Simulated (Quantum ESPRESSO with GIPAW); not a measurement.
# 17O and 119Sn NMR of SnO2, calculated

Wanted: NMR shieldings for each site of SnO2.

Main program and level: Quantum ESPRESSO with GIPAW 8.0dev (patched build); DFT, PBEsol, plane-wave PAW (pslibrary 1.0.0 recipes), scalar-relativistic, GIPAW; a patched development version of the program.

## (1) Starting point

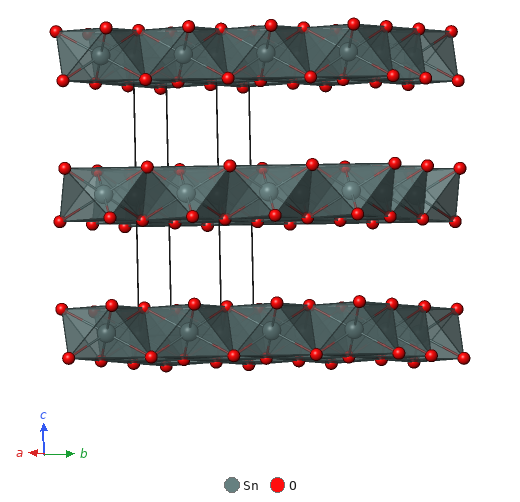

Start, viewed slightly off an axis; tin teal, oxygen red. 2×3×1 cells are drawn. Some periodic images of atoms are drawn too.

The cell is a computed entry of the Materials Project; it need not be the form that is stable at ambient conditions.

This structure had its atoms relaxed beforehand (DFT, PBEsol, plane-wave PAW (pslibrary 1.0.0 recipes), Quantum ESPRESSO with GIPAW), starting from the database entry, since shieldings follow bond lengths closely.

## (2) Self-consistent run

First the ground state. The response equations take the occupied wavefunctions as exact, so conv_thr is set much tighter than for an energy. No empty states are asked for: the response is solved without them. The mesh has a spacing of 0.19 Å⁻¹ at most. The PAW files were made with ld1.x from the pslibrary 1.0.0 recipes, with GIPAW reconstruction switched on.

Input file scf.in:

```
&control
  calculation = 'scf'
  prefix = 'x'
  outdir = './tmp/'
  pseudo_dir = './'
/
&system
  ibrav = 0
  nat = 6
  ntyp = 2
  ecutwfc = 55
  ecutrho = 330
  nbnd = 26
/
&electrons
  conv_thr = 1.0d-10
  mixing_beta = 0.7
  electron_maxstep = 100
/
ATOMIC_SPECIES
  Sn 118.710 Sn.pbesol-dn-kjpaw_psl.1.0.0-gipaw.UPF
  O 15.999 O.pbesol-n-kjpaw_psl.1.0.0-gipaw.UPF
CELL_PARAMETERS angstrom
  3.23057562 0.00000000 0.00000000
  -1.61528781 2.79776055 0.00000000
  0.00000000 0.00000000 10.79056200
ATOMIC_POSITIONS crystal
  Sn 0.00000000 0.00000000 0.00000000
  Sn 0.00000000 -0.00000000 0.50000000
  O 0.33333333 0.66666667 0.90783750
  O 0.33333333 0.66666667 0.59216250
  O 0.66666667 0.33333333 0.09216250
  O 0.66666667 0.33333333 0.40783750
K_POINTS automatic
  12 12 4 0 0 0
```

Launch:

```
> mpirun -np 4 pw.x -nk 4 -in scf.in > scf.out
```

The program printed:

```text
using ibrav=0 with symmetry is DISCOURAGED, use correct ibrav instead

     bravais-lattice index     =            0
     lattice parameter (alat)  =       6.1049  a.u.
     unit-cell volume          =     658.1594 (a.u.)^3
     number of atoms/cell      =            6
     number of atomic types    =            2
     number of electrons       =        52.00
     number of Kohn-Sham states=           26
     kinetic-energy cutoff     =      55.0000  Ry
     charge density cutoff     =     330.0000  Ry
     scf convergence threshold =      1.0E-10
     mixing beta               =       0.7000
     number of iterations used =            8  plain     mixing
     Exchange-correlation= SLA-PW-PSX-PSC
                           (   1   4  10   8   0   0   0)
[...]
Sn               14.00   118.71000     Sn( 1.00)
     O                 6.00    15.99900     O ( 1.00)

     24 Sym. Ops., with inversion, found (12 have fractional translation)
[...]
number of k points=    57
[...]
Dense  grid:    66699 G-vectors     FFT dimensions: (  36,  36, 120)

     Smooth grid:    36283 G-vectors     FFT dimensions: (  30,  30, 100)

     Check: negative core charge=   -0.000003

     Initial potential from superposition of free atoms

     starting charge      51.9975, renormalised to      52.0000
     Starting wfcs are   34 randomized atomic wfcs

     Self-consistent Calculation

     iteration #  1     ecut=    55.00 Ry     beta= 0.70
     Davidson diagonalization with overlap
     ethr =  1.00E-02,  avg # of iterations =  1.0

     total energy              =   -1036.67683966 Ry
     estimated scf accuracy    <       1.75486641 Ry

     iteration #  2     ecut=    55.00 Ry     beta= 0.70
     Davidson diagonalization with overlap
     ethr =  3.37E-03,  avg # of iterations =  6.0

     total energy              =   -1037.53124023 Ry
     estimated scf accuracy    <       2.00445385 Ry

     iteration #  3     ecut=    55.00 Ry     beta= 0.70
     Davidson diagonalization with overlap
     ethr =  3.37E-03,  avg # of iterations =  2.0

     total energy              =   -1037.34093442 Ry
     estimated scf accuracy    <       0.52030085 Ry

[...]
total energy              =   -1037.81801848 Ry
[...]
iteration # 50     ecut=    55.00 Ry     beta= 0.70
     Davidson diagonalization with overlap
     ethr =  3.94E-13,  avg # of iterations =  2.8

     total energy              =   -1037.81801848 Ry
     estimated scf accuracy    <          7.1E-10 Ry

     iteration # 51     ecut=    55.00 Ry     beta= 0.70
     Davidson diagonalization with overlap
     ethr =  3.94E-13,  avg # of iterations =  5.8

     End of self-consistent calculation
     [one-electron energies left out]

!    total energy              =   -1037.81801848 Ry
     total all-electron energy =    -25298.589607 Ry
     estimated scf accuracy    <          3.0E-11 Ry

     The total energy is the sum of the following terms:
     one-electron contribution =    -278.24102218 Ry
     hartree contribution      =     174.21319281 Ry
     xc contribution           =    -124.98683479 Ry
     ewald contribution        =    -220.18812294 Ry
     one-center paw contrib.   =    -588.61523138 Ry

     convergence has been achieved in  51 iterations
[...]
JOB DONE.
```

Run time: 2.9 min. Hardware: 4 MPI ranks of Arm Neoverse V2, shared host; peak memory 0.72 GiB; 12 min of CPU time.

It converged in 51 cycles to an estimated accuracy of 3e-11 Ry, on 57 irreducible k-points.

## (3) GIPAW: job nmr

A uniform field breaks periodicity, so gipaw.x applies it as a wave of small q and takes the limit. It solves for the first-order states, builds the induced current and gets the field at each nucleus by Biot–Savart; the PAW spheres add what the smooth waves miss near the nuclei. pawproj makes the reconstruction use the PAW data sets' own projectors.

Input file nmr.in:

```
&inputgipaw
  job = 'nmr'
  prefix = 'x'
  tmp_dir = './tmp/'
  restart_mode = 'from_scratch'
  verbosity = 'low'
  q_gipaw = 0.01
  spline_ps = .true.
  conv_threshold = 1.0d-11
  use_nmr_macroscopic_shape = .false.
  pawproj(1) = .true.
  pawproj(2) = .true.
/
```

Launch:

```
> mpirun -np 4 gipaw.x -in nmr.in > nmr.out
```

The program printed:

```text
[banner, memory and clock lines left out]
[a note of our patched build left out]

     Parallelizing q-star over 1 images

     IMPORTANT: XC functional enforced from input :
     Exchange-correlation= PBESOL
                           (   1   4  10   8   0   0   0)
     Any further DFT definition will be discarded
     Please, verify this is what you really want

     Check: negative core charge=   -0.000003
[...]
WARNING: some symmetry operations do not permute x, y and z, so the susceptibility and the shape term are
     wrong: all shieldings move alike (in wurtzite BN nosym gave 13 and 6 ppm more at 3 and 6 points an axis).
     Run pw.x with nosym, and raise the mesh until the susceptibility stays

     alpha_pv=     41.2182 eV

     spline_ps is .false., expect some extrapolation errors

     q-space interpolation up to    66.00 Rydberg

     GIPAW job: nmr
     NMR macroscopic correction: no
[...]
Computing the magnetic susceptibility     isolve=0    ethr=  0.1000E-10
     Starting from scratch
     k-point #    1 of    57      pool #  1    cpu time:       0.9
[...]
End of magnetic susceptibility calculation

     f-sum rule (1st term):
           -44.6634         -0.0000          0.0000
            -0.0000        -44.6634         -0.0000
             0.0000         -0.0000        -44.5852

     f-sum rule (2nd term):
            -0.6267         -0.0000          0.0000
            -0.0000         -0.6267          0.0000
            -0.0000          0.0000         -0.7050

     f-sum rule (should be   -45.2870):
           -45.2901         -0.0000          0.0000
            -0.0000        -45.2901         -0.0000
             0.0000         -0.0000        -45.2902

[... susceptibilities left out ...]
     Contributions to the NMR chemical shifts: -------------------------------

     Macroscopic shape contribution in ppm:                    0.00
             0.0000          0.0000          0.0000
             0.0000          0.0000          0.0000
             0.0000          0.0000          0.0000

     Core contribution in ppm:

     Atom  1  Sn  pos: (  0.000000  0.000000  0.000000)  core sigma:        5052.50
     Atom  2  Sn  pos: (  0.000000  0.000000  1.670068)  core sigma:        5052.50
     Atom  3  O   pos: ( -0.000000  0.577350  3.032301)  core sigma:         270.50
     Atom  4  O   pos: ( -0.000000  0.577350  1.977903)  core sigma:         270.50
     Atom  5  O   pos: (  0.500000  0.288675  0.307835)  core sigma:         270.50
     Atom  6  O   pos: (  0.500000  0.288675  1.362233)  core sigma:         270.50

     Bare contribution in ppm:

     Atom  1  Sn  pos: (  0.000000  0.000000  0.000000)  bare sigma:          91.19
[...]
Atom  2  Sn  pos: (  0.000000  0.000000  1.670068)  bare sigma:          91.19
[...]
Atom  3  O   pos: ( -0.000000  0.577350  3.032301)  bare sigma:         -11.08
[...]
Atom  4  O   pos: ( -0.000000  0.577350  1.977903)  bare sigma:         -11.08
[...]
Atom  5  O   pos: (  0.500000  0.288675  0.307835)  bare sigma:         -11.08
[...]
Atom  6  O   pos: (  0.500000  0.288675  1.362233)  bare sigma:         -11.08
[...]
Diamagnetic contribution in ppm:

     Atom  1  Sn  pos: (  0.000000  0.000000  0.000000)  dia sigma:         104.19
[...]
Atom  2  Sn  pos: (  0.000000  0.000000  1.670068)  dia sigma:         104.19
[...]
Atom  3  O   pos: ( -0.000000  0.577350  3.032301)  dia sigma:          16.96
[...]
Atom  4  O   pos: ( -0.000000  0.577350  1.977903)  dia sigma:          16.96
[...]
Atom  5  O   pos: (  0.500000  0.288675  0.307835)  dia sigma:          16.96
[...]
Atom  6  O   pos: (  0.500000  0.288675  1.362233)  dia sigma:          16.96
[...]
Paramagnetic contribution in ppm:

     Atom  1  Sn  pos: (  0.000000  0.000000  0.000000)  para sigma:        -248.34
[...]
Atom  2  Sn  pos: (  0.000000  0.000000  1.670068)  para sigma:        -248.34
[...]
Atom  3  O   pos: ( -0.000000  0.577350  3.032301)  para sigma:         -62.54
[...]
Atom  4  O   pos: ( -0.000000  0.577350  1.977903)  para sigma:         -62.54
[...]
Atom  5  O   pos: (  0.500000  0.288675  0.307835)  para sigma:         -62.54
[...]
Atom  6  O   pos: (  0.500000  0.288675  1.362233)  para sigma:         -62.54
[...]
Paramagnetic US occ-occ contribution in ppm:

     Atom  1  Sn  pos: (  0.000000  0.000000  0.000000)  para_oo sigma:          -8.16
[...]
Atom  2  Sn  pos: (  0.000000  0.000000  1.670068)  para_oo sigma:          -8.16
[...]
Atom  3  O   pos: ( -0.000000  0.577350  3.032301)  para_oo sigma:          -0.82
[...]
Atom  4  O   pos: ( -0.000000  0.577350  1.977903)  para_oo sigma:          -0.82
[...]
Atom  5  O   pos: (  0.500000  0.288675  0.307835)  para_oo sigma:          -0.82
[...]
Atom  6  O   pos: (  0.500000  0.288675  1.362233)  para_oo sigma:          -0.82
[...]
Paramagnetic US L_R Q_R contribution in ppm:

     Atom  1  Sn  pos: (  0.000000  0.000000  0.000000)  para_lq sigma:       -2166.21
[...]
Atom  2  Sn  pos: (  0.000000  0.000000  1.670068)  para_lq sigma:       -2166.21
[...]
Atom  3  O   pos: ( -0.000000  0.577350  3.032301)  para_lq sigma:        -238.97
[...]
Atom  4  O   pos: ( -0.000000  0.577350  1.977903)  para_lq sigma:        -238.97
[...]
Atom  5  O   pos: (  0.500000  0.288675  0.307835)  para_lq sigma:        -238.97
[...]
Atom  6  O   pos: (  0.500000  0.288675  1.362233)  para_lq sigma:        -238.97
[...]
Total NMR chemical shifts in ppm: ---------------------------------------
     (adopting the Simpson convention for anisotropy and asymmetry)-----------

     Atom  1  Sn  pos: (  0.000000  0.000000  0.000000)  Total sigma:        2825.16
          2840.3214         -0.0000         -0.0000
            -0.0000       2840.3214         -0.0000
            -0.0000         -0.0000       2794.8349

     Sn      1    anisotropy:    -45.49    eta:    0.0000
[...]
Atom  2  Sn  pos: (  0.000000  0.000000  1.670068)  Total sigma:        2825.16
[... its tensor is left out ...]
     Atom  3  O   pos: ( -0.000000  0.577350  3.032301)  Total sigma:         -25.94
            -7.3650          0.0000          0.0000
             0.0000         -7.3650         -0.0000
             0.0000         -0.0000        -63.0910

     O       3    anisotropy:    -55.73    eta:    0.0000
[...]
Atom  4  O   pos: ( -0.000000  0.577350  1.977903)  Total sigma:         -25.94
[... its tensor is left out ...]
     Atom  5  O   pos: (  0.500000  0.288675  0.307835)  Total sigma:         -25.94
[... its tensor is left out ...]
     Atom  6  O   pos: (  0.500000  0.288675  1.362233)  Total sigma:         -25.94
[... its tensor is left out ...]
```

Wall time 15 min (4 MPI ranks); peak memory 0.38 GiB.

The f-sum rule is met to 0.0032 of 45.3 (0.007 %). Converged shieldings require that this miss be small, but a small miss does not prove them. gipaw.x warns that with these symmetry operations the susceptibility and the shape term are unreliable; the other terms are not touched.

From the symmetric part of each tensor, with principal values σ11 ≤ σ22 ≤ σ33: σ_iso is their mean, the span is σ33 − σ11 and the skew 3(σ_iso − σ22)/span. (gipaw.x prints an anisotropy in another convention.)

| site | atom no. | atoms in cell | σ_iso (ppm) | span (ppm) | skew |
| --- | --- | --- | --- | --- | --- |
| Sn | 1 | 2 | 2825 | 45 | -1.00 |
| O | 3 | 4 | -25.9 | 55.7 | -1.00 |

The macroscopic shape term is switched off. For a spherical sample the valence susceptibility of this run would add about 8 ppm to every site, a rough estimate, since the susceptibility converges slowly and lacks part of the PAW terms, above all in hexagonal and trigonal cells. Differences within the crystal don't depend on it, but shieldings of different compounds can't be compared to better than a few ppm without it.

An axis of order three or more runs through Sn and O, so two principal values coincide and the skew is ±1. In this run the largest span is that of O (site symmetry 3m), with principal values -63.1, -7.4 and -7.4 ppm.

How the isotropic values are made up (ppm). The core part is that of the free atom's core; bare is the current of the smooth valence states; the last two are what the PAW spheres add to the diamagnetic and the paramagnetic current:

| site | core | bare | reconstruction, dia | reconstruction, para |
| --- | --- | --- | --- | --- |
| Sn | 5052.5 | 91.2 | 104.2 | -2422.7 |
| O | 270.5 | -11.1 | 17.0 | -302.3 |

17O also has a quadrupolar coupling here. It is not given: on PAW files the efg job of this gipaw.x leaves out the augmentation charge of neighbouring atoms and can miss by tens of per cent.

## (4) Sites, surroundings and shifts

Covalently bonded atoms count as neighbours within 1.18 times the sum of their radii. Otherwise a cation's neighbours lie within 1.2 times its shortest bond (1.3 for large cations, each anion's radius taken off where they differ), and an anion's are the cations that count it.

| site | atom no. | atoms in cell | surroundings | bonds (Å) | σ_iso (ppm) |
| --- | --- | --- | --- | --- | --- |
| Sn | 1 | 2 | SnO6 | 2.114 | 2825 |
| O | 3 | 4 | bound to Sn3 | 2.114 | -25.9 |

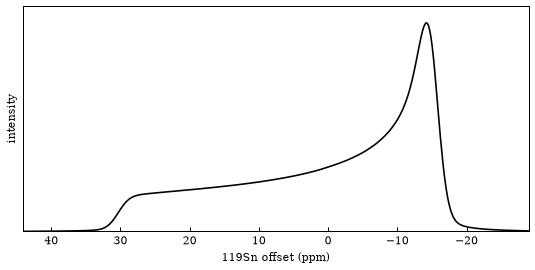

Simulated spectrum: 119Sn static powder, 14.1 T (225.1 MHz), lines broadened by 3 ppm; the axis counts ppm from the isotropic position of Sn, as −Δσ; rigid lattice, with dipolar and J couplings left out. Most prominent maxima (ppm: height): -14.1: 1.00.

## (5) Summary of results

| Item | Value |
| --- | --- |
| 17O shielding without shape term | -25.9 ppm |
| 119Sn shielding without shape term | 2825 ppm |

In words: 17O has one site (bound to Sn3), with isotropic shielding -25.9 ppm (shape term left out). A shift needs a reference, δ = σ_ref − σ, fixed on measured compounds; for 17O of this kind at this level too few were at hand, or they scattered too widely about a line, so none is given. No sound run at another cutoff or mesh is at hand, so convergence rests on the f-sum rule and on experience with these files. Spin-orbit coupling is missing, which matters for Sn and for the light atoms bound to such centres. The scalar-relativistic files are used with non-relativistic response operators, which weighs most on the heavy atoms' own shieldings. This build of gipaw.x prints that it is not audited and that its numbers are no references by themselves. It also reports spline_ps as false although the input sets it; why was not traced.

[Banner, clock, file and message-heading lines were taken out of the pw.x and gipaw.x logs.]

[Logs are printed without paths, hosts, clocks, repeated set-up lines and the standing remarks that a program may print on its own settings, such as how far it seeks lower states.]

[Hosts, paths, dates, database ids (printed as entryN), source tags and the programs' standing remarks are cut or masked in the printed files.]

[Where no reference line passes its bar on scatter, no shift is given, so a measured shift of this compound may stand uncompared.]
